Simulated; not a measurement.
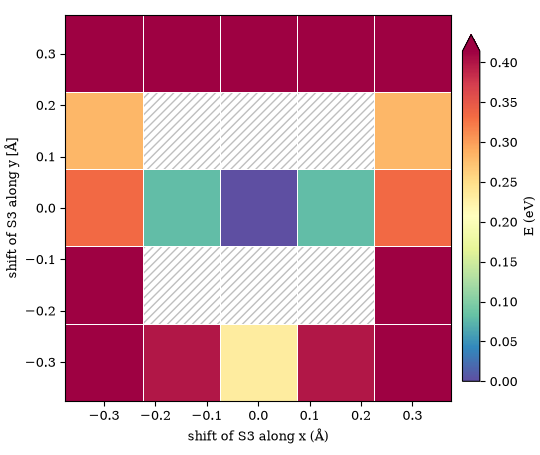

Energy landscape of ZnS (P6_3mc, No. 186; 4 atoms in the cell). 
- Atom S3 is moved over a plane while all other atoms and the cell stay fixed (its periodic images move with it) (x along [1 0 0], y along [1 2 0], z along [0 0 1] of the conventional cell).
- Coordinates scanned: (1) shift of S3 along x; (2) shift of S3 along y.
- Grid: 5 × 5 points; 11 points were computed and 8 follow by symmetry. At 6 points there is no value.
- Energies: eV per cell, counted from the lowest grid point.
- The reference cell is the one listed in the database, not relaxed at this level.
- Theory: DFT LDA, scalar-relativistic, plane waves, PAW. Settings: cutoff 420 eV, k-mesh 12×12×6 in the order of the run's cell vectors, gaussian smearing 0.05 eV, no spin polarisation.

In the figure: one coloured cell a grid point, one colour for all values above the top of the scale, hatched blanks where no value was computed. 

Q: Where are the lowest and the highest points?

A: The lowest grid point is at shift of S3 along x = 0.00 Å, shift of S3 along y = 0.00 Å. The highest grid point, shift of S3 along x = −0.30 Å, shift of S3 along y = −0.30 Å, lies 0.93 eV above the lowest.
